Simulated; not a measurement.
# Single-point calculation, with input and output: AlBNH5

- system: AlBNH5
- method: RKS wB97M-V/def2-TZVPP

The geometry comes from this level: PBE0-D4/def2-TZVP.

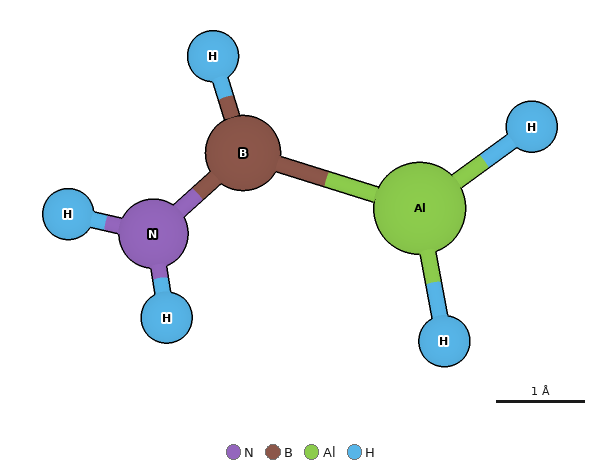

*The structure as given in the input (ball-and-stick view, seen at a tilt). Sticks mark near contacts.*

**The input**
```yaml
crystal:
  periodic: [false, false, false]
  atoms:
    - {symbol: N, position_ang: [1.036123, -0.767661, 0.424783]}
    - {symbol: B, position_ang: [0.429901, 0.479965, 0.334655]}
    - {symbol: Al, position_ang: [-1.448855, 0.643449, -0.679398]}
    - {symbol: H, position_ang: [-2.109816, -0.673826, -1.308975]}
    - {symbol: H, position_ang: [-2.268510, 1.998301, -0.867080]}
    - {symbol: H, position_ang: [1.026764, 1.388790, 0.848066]}
    - {symbol: H, position_ang: [0.641903, -1.610144, 0.038160]}
    - {symbol: H, position_ang: [1.919858, -0.922889, 0.885769]}
basis:
  gaussian: {orbitals: def2-TZVPP}
hamiltonian: {xc: {name: wB97M-V}}
```

Hardware: 2 threads of Arm Neoverse V2, 23 GiB of memory available, shared host.

Launched with:
```bash
dft run in.yaml --threads 2 --pin off --events-out ev --progress --plain --max-ram 4352MiB
```

**The program's output**
```
Functional definition: wB97M-V
  name "wB97M-V"
  cite "Mardirossian & Head-Gordon, J. Chem. Phys. 144, 214110 (2016) doi:10.1063/1.4952647"
  cite "Becke, J. Chem. Phys. 107, 8554 (1997) doi:10.1063/1.475007"
  cite "Vydrov & Van Voorhis, J. Chem. Phys. 133, 244103 (2010) doi:10.1063/1.3521275"
  # Of w^i u^j: cxij and so on, Table III.
  parameter omega = 0.3/bohr
  parameter cx = 0.15
  parameter cx01 = 1.007
  parameter cx10 = 0.259
  parameter css00 = 0.443
  parameter css04 = -1.437
  parameter css10 = -4.535
  parameter css20 = -3.390
  parameter css43 = 4.278
  parameter cos00 = 1.000
  parameter cos10 = 1.358
  parameter cos20 = 2.924
  parameter cos21 = -8.812
  parameter cos60 = -1.390
  parameter cos61 = 9.142
  parameter b = 6.0
  parameter c = 0.01
  gx(w, u) = 1 - cx + cx01*u + cx10*w
  gss(w, u) = css00 + css04*u^4 + css10*w + css20*w^2 + css43*w^4*u^3
  gos(w, u) = cos00 + cos10*w + (cos20 + cos21*u)*w^2 + (cos60 + cos61*u)*w^6
  exchange = spin_sum(e_x_unif_sr(omega)*gx(b97_w, b97_u_x)) + cx*exact_x_sr(omega) + exact_x_lr(omega)
  correlation = spin_sum(e_c_pw_mod_same_spin*gss(b97_w, b97_u_same))
      + integral(e_c_pw_mod_opposite_spin*gos(b97_w_opposite, b97_u_opposite)) + vv10(b, c)
891 factors; their error is unknown
244 factors; integrals over basis functions are off by at most 1.5e-5 eV
mean field evaluation 1: about -8839.8249 eV, gradient 4.6e1 eV
mean field evaluation 2: about -8840.1502 eV, gradient 4.5e1 eV
mean field evaluation 4: about -8844.0362 eV, gradient 1.3e0 eV
mean field evaluation 8: about -8844.0462 eV, gradient 2.7e-1 eV
mean field -8844.04630597 eV, -325.0127070345 hartree, gradient 6.1e-5 eV, S^2 0.000000; 0 other end points of the search recorded, 0 dependent functions left out
reference -8844.04636116 eV, -325.0127090628 hartree; 15, 15 occupied and 159, 159 virtual orbitals, 891 factors
Total energy: -8844.04636116 eV, -325.0127090628 hartree
```

**Summary**

| quantity | value |
| --- | --- |
| outcome | converged |
| total energy | −8844.0464 eV |
| SCF solution under orbital rotations | stable |
| wall time | 6.5 s (CPU time 13 s) |
| peak memory | 0.39 GiB |
